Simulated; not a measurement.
# O vacancy in Li₂O: how the atoms around it move

An O vacancy in Li₂O, a crystal with space group Fm3̄m: charge state +1, in a supercell of 80 atoms whose total spin moment was set to 1 μB. The atoms were relaxed with PBEsol.

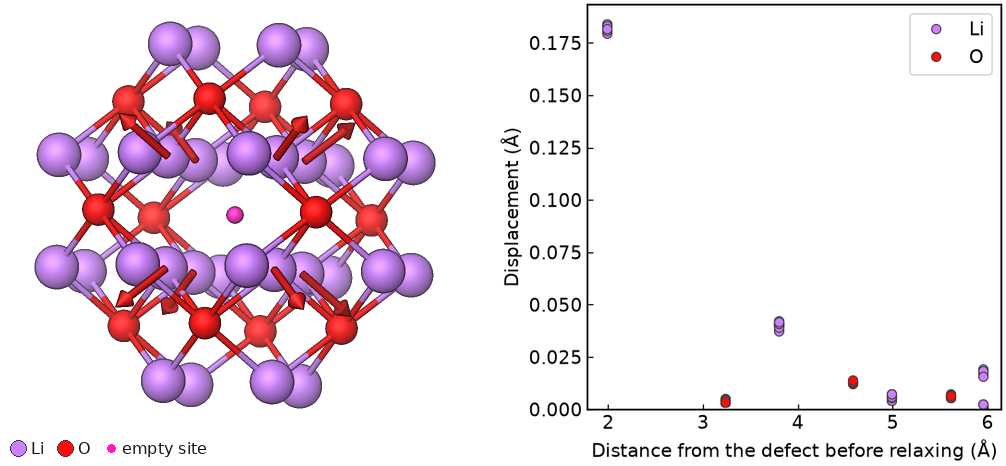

Left: the surroundings of the defect before relaxing, with arrows 8 times as long as the displacements. Right: how far each atom moves.

The nearest neighbours of the empty site are eight Li. Their distance from it grows from 1.98 to 2.16 Å on average. The largest displacement is 0.18 Å; beyond 4.9 Å, half the shortest distance between a defect and its periodic image, no atom moves by more than 0.02 Å.

Cost of the run (relaxation of atoms, PBEsol, spin-polarised, Li27O13, 80 atoms, charge +1, k-mesh 1×1×1, cutoff 420 eV): 63 s of wall time on 4 threads of Arm Neoverse V1, shared host.
